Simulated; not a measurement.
Run report: TiO2, single-point calculation

- system: TiO2 (P-3m1, 3 atoms in the cell)
- method: DFT, r2SCAN, plane waves, PAW, no spin polarisation

The structure was made by swapping elements on the sites of another compound; it need not be a known phase. Figures and captions count atoms from 1; the log counts them from 0 in places.

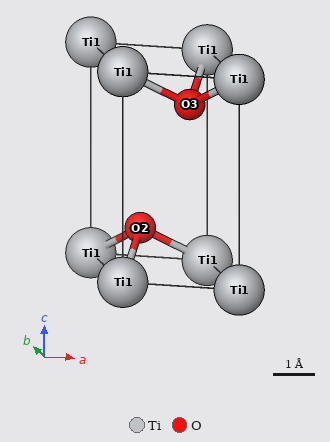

Fig. 1: The input geometry (ball-and-stick view of the cell of the calculation, seen slightly off an axis; atoms are numbered from 1 in the order of the input).

**Input file**
```yaml
crystal:
  lattice:
    - [2.9895895766, 0.0, 0.0]
    - [-1.4947947883, 2.5890605203, 0.0]
    - [0.0, 0.0, 5.4120841344]
  atoms:
    - { symbol: Ti, position: [0.0, 0.0, 0.0] }
    - { symbol: O, position: [0.3333333333, 0.6666666667, 0.1782568158] }
    - { symbol: O, position: [0.6666666667, 0.3333333333, 0.8217431842] }
kpoints:
  mp_grid: { grid: [12, 12, 4] }
hamiltonian:
  xc: r2scan
scf:
  occupations: { method: gaussian, width: 0.02 }
  initial_density: { chi_scale: 0.1 }
  n_extra_bands: 1
output:
  forces: true
  eigenvalues: true
  stress: true
```

Run on 1 thread of Intel Xeon (Sapphire Rapids), 192 GiB of memory available, shared host.

Launched with:
```bash
dft run input.yaml --threads 1 --pin off --max-ram 2560MiB --backend cpu --events-out ev --progress --plain --runs-dir out
```

**What the program printed**
```
scf.n_extra_bands = 1 over 12 filled bands (N_el = 24.0): the run solves 13 bands
Engine: dft, x86_64-unknown-linux-gnu
Pseudopotentials: kind: paw
Pseudopotential: Ti, paw, valence charge 12, recommended cutoff 500 eV (meta_gga), Ti.paw
Pseudopotential: O, paw, valence charge 6, recommended cutoff 500 eV (meta_gga), O.paw
Functional definition: r2SCAN
  parameter k0 = 0.174
  parameter k1 = 0.065
  parameter a1 = 4.9479
  exchange = r2scan_x(k0 = k0, k1 = k1, a1 = a1)
  correlation = r2scan_c
Crystal: 3 atoms, lattice volume = 41.891 Å³
Basis set: ecut = 500 eV, 1087 PW (Γ), exchange–correlation on 96×96×160 points (64 copies of the dense FFT grid, shifted against one another)
Bands: 13, of which v1, the nominal top of the filled ones, is band 12 counted from 1 (11 counted from 0)
Symmetry: 12 space group operations
Space group: P-3m1 (ITA 164), of the structure as read, at distance tolerance 3.5e-5 Å
k-points: 69 of 576
Non-local potential: Ti, projectors of the file, l = 0: 3, l = 1: 2, l = 2: 3, l = 3: 1
Non-local potential: O, projectors of the file, l = 0: 2, l = 1: 2, l = 2: 1
PAW form: soft (Blöchl's): semilocal exchange-correlation on the pseudo side does not see the compensation charge
PAW frozen core: Ti, regenerated for the run's functional (the file was generated under x = pbe(κ = 0.804, μ = 0.2195149727645171), c = pbe(β = 0.06672455060314922))
PAW frozen core: O, regenerated for the run's functional (the file was generated under x = pbe(κ = 0.804, μ = 0.2195149727645171), c = pbe(β = 0.06672455060314922))
PAW one-centre angular grid: Ti, 590 points (default); XC on 160 Gauss nodes
PAW one-centre angular grid: O, 302 points (default); XC on 160 Gauss nodes
Initial density: superposition of atomic densities (chi_scale 0.1, normalization cell, long waves kept (reshape's long-wave potential 0.12 eV rms))
Initial wavefunctions: pseudopotential atomic-orbital guess
Functional: x = r2scan, c = r2scan; τ floored in thin density (d = 2e-4 eV/Å³)
SCF iter   1: F=—  HF=-3646.019791 eV  |F-HF|=—  |Δ(HF+E_count)|=         —  Δρ=5.69e-2  dr2=1.86e0  dr2_τ=2.71e-1  ethr=3.10e-3  ⟨swp⟩=6.0  Hψ=5025  notcnv=0
preconditioner: auto → none  [insulator: Δε(μ)=3.081 eV  Ē_g=9.749 eV  σ=0.020 eV  W_gap=1.00  n_scr=10 (ndim 8)  ℏωp=22.9 eV  f_vac=0.191  D(μ)=0.00/eV (n_scr^D=0)  ε∞_Penn≈6.5]
SCF iter   2: F=—  HF=-3645.737431 eV  |F-HF|=—  |Δ(HF+E_count)|=   2.82e-1  Δρ=3.57e-2  dr2=2.78e-1  dr2_τ=7.03e-2  ethr=3.10e-3  ⟨swp⟩=2.6  Hψ=2107  notcnv=0
SCF iter   3: F=—  HF=-3645.854671 eV  |F-HF|=—  |Δ(HF+E_count)|=   1.17e-1  Δρ=2.92e-2  dr2=4.48e-1  dr2_τ=2.97e-2  ethr=1.16e-3  ⟨swp⟩=2.9  Hψ=1571  notcnv=0
SCF iter   4: F=—  HF=-3645.783631 eV  |F-HF|=—  |Δ(HF+E_count)|=   7.10e-2  Δρ=1.07e-2  dr2=1.62e-2  dr2_τ=2.92e-3  ethr=1.16e-3  ⟨swp⟩=2.7  Hψ=1859  notcnv=0
SCF iter   5: F=—  HF=-3645.793552 eV  |F-HF|=—  |Δ(HF+E_count)|=   9.92e-3  Δρ=1.05e-3  dr2=2.96e-4  dr2_τ=5.80e-5  ethr=6.74e-5  ⟨swp⟩=2.6  Hψ=1598  notcnv=0
SCF iter   6: F=—  HF=-3645.793588 eV  |F-HF|=—  |Δ(HF+E_count)|=   3.56e-5  Δρ=1.88e-4  dr2=1.34e-5  dr2_τ=1.21e-6  ethr=1.23e-6  ⟨swp⟩=2.2  Hψ=1517  notcnv=0
SCF iter   7: F=—  HF=-3645.793592 eV  |F-HF|=—  |Δ(HF+E_count)|=   4.31e-6  Δρ=5.14e-5  dr2=9.74e-7  dr2_τ=1.20e-7  ethr=5.57e-8  ⟨swp⟩=2.5  Hψ=1667  notcnv=0
SCF iter   8: F=-3645.793592 eV  HF=-3645.793592 eV  |F-HF|=2.67e-9  |Δ(HF+E_count)|=   5.39e-8  Δρ=8.56e-6  dr2=1.51e-8  dr2_τ=2.48e-9  ethr=4.17e-10  ⟨swp⟩=6.3  Hψ=4851  notcnv=0
SCF 1 converged in 8 iterations: F = -3645.793592 eV  dr2 = 1.51e-8
  greatest PAW one-centre occupation: 1.000 electrons in one spin orbital (limit 2), on the Ti atom at site 0 (counted from 0), in its partial waves of l = 1
```

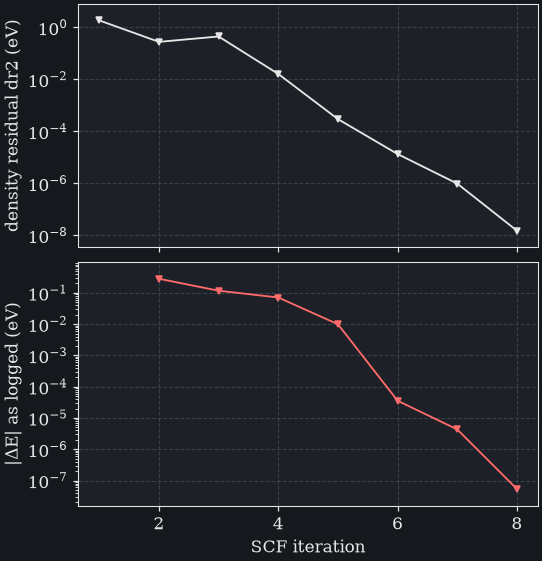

Fig. 2: Convergence of the self-consistent field: density residual dr2 and size of the energy change against the SCF iteration. The residual falls almost steadily, with no more than small rises.

```
SCF converged after 8 iterations
Free energy (F): -3645.793592 eV
Harris-Foulkes:  -3645.793592 eV  (|F-HF|=2.67e-9)
Internal energy: -3645.793592 eV  (E = F + TS)
E sigma→0 (E₀):  -3645.793592 eV
Fermi energy:    5.387314 eV
--- Per-component energies (eV) ---
  E_band       = -323.858109
  E_kinetic    = 624.025816
  E_local      = -2656.488770  (includes V_loc(G=0)·N_el)
  E_nonlocal   = 96.088334
  E_hartree    = 1092.211714
  E_xc         = -240.949669
  E_vxc        = -346.474545  (∫ρ·V_xc dr)
  E_paw        = -1373.399676  (= ΣΔE_a)
  E_vpaw       = -248.699285  (= ΣTr[D̂ρ^β])
  E_aug_tail   = 0.002304  (compensation charges beyond the density's cutoff)
  E_vtau       = 23.265819  (kinetic-family band-sum trace: ∫τ·v_τ [+ j·A + Jᵃ·Aᵃ] dr)
  E_ewald      = -1186.966306
  E_core_change = -0.317339  (= ΣΔE_core)
  E_smearing   = -0.000000  (= −TS)
  E_closure    = -0.000000  (closes the sum)
  Σ components = -3645.793592   (vs F -3645.793592, Δ=0.00e0)
--- Forces (eV/Å), atoms counted from 1 ---
  atom   1  Ti    -0.00000000    -0.00000000     0.00000000
  atom   2  O      0.00000000    -0.00000000    -0.32792055
  atom   3  O      0.00000000     0.00000000     0.32792055
  max |Σ_I F_I| component: 9.25e-18 eV/Å
--- Stress (GPa, compression-positive) ---
       -3.748695      -0.000000       0.000000
        0.000000      -3.748695       0.000000
        0.000000       0.000000      -2.960651
  P = ⅓ Tr σ = -3.4860 GPa (-34.860 kbar)
--- Band table (eV; the first three rows and the last of 69) ---
  k-point 0: bands = ["-54.7655", "-29.9660", "-29.6789", "-29.6789", "-14.6238", "-12.8256", "-0.0132", "0.0964", "0.0964", "3.4245", "3.6170", "3.6170", "6.8979"]
  k-point 1: bands = ["-54.7655", "-29.9661", "-29.6789", "-29.6789", "-14.6137", "-12.8408", "0.0977", "0.0977", "0.1166", "3.1818", "3.6135", "3.6135", "6.8968"]
  k-point 2: bands = ["-54.7655", "-29.9662", "-29.6789", "-29.6789", "-14.6035", "-12.8561", "0.0990", "0.0990", "0.2647", "2.9279", "3.6101", "3.6101", "6.8957"]
  k-point 68: bands = ["-54.6856", "-30.0768", "-30.0768", "-29.8120", "-13.3092", "-13.3092", "0.2640", "0.2640", "1.0084", "2.3742", "2.3742", "2.6747", "7.1277"]
```

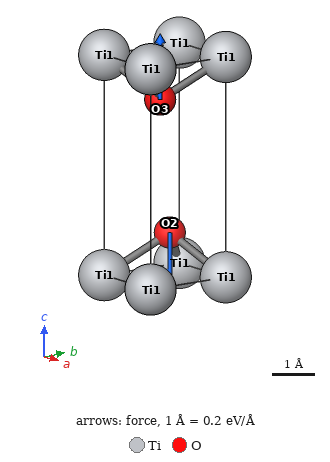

Fig. 3: Forces on the atoms as blue arrows (ball-and-stick view of the cell of the calculation, seen slightly off an axis; atoms are numbered from 1 in the order of the input). The largest act on O2, O3 (0.33 eV/Å). The geometry is not a stationary point of this energy.

**Results in brief**

| quantity | value |
| --- | --- |
| outcome | converged |
| space group (tolerance 0.01 Å) | P-3m1 (164) |
| electrons treated | 24 |
| free energy | −3645.7936 eV |
| Fermi energy | 5.387 eV |
| gap on the k-point mesh | 3.02 eV |
| pressure | −3.49 GPa |
| largest force (length of the vector) | 0.328 eV/Å |
| wall time | 7 s |
| peak memory | 0.48 GiB |

**Notes**

Settings chosen away from the usual ones: hamiltonian.xc set to r2scan (from pbe); scf.initial_density.chi_scale set to 0.1; scf.n_extra_bands set to 1; basis.ecutwfc removed.
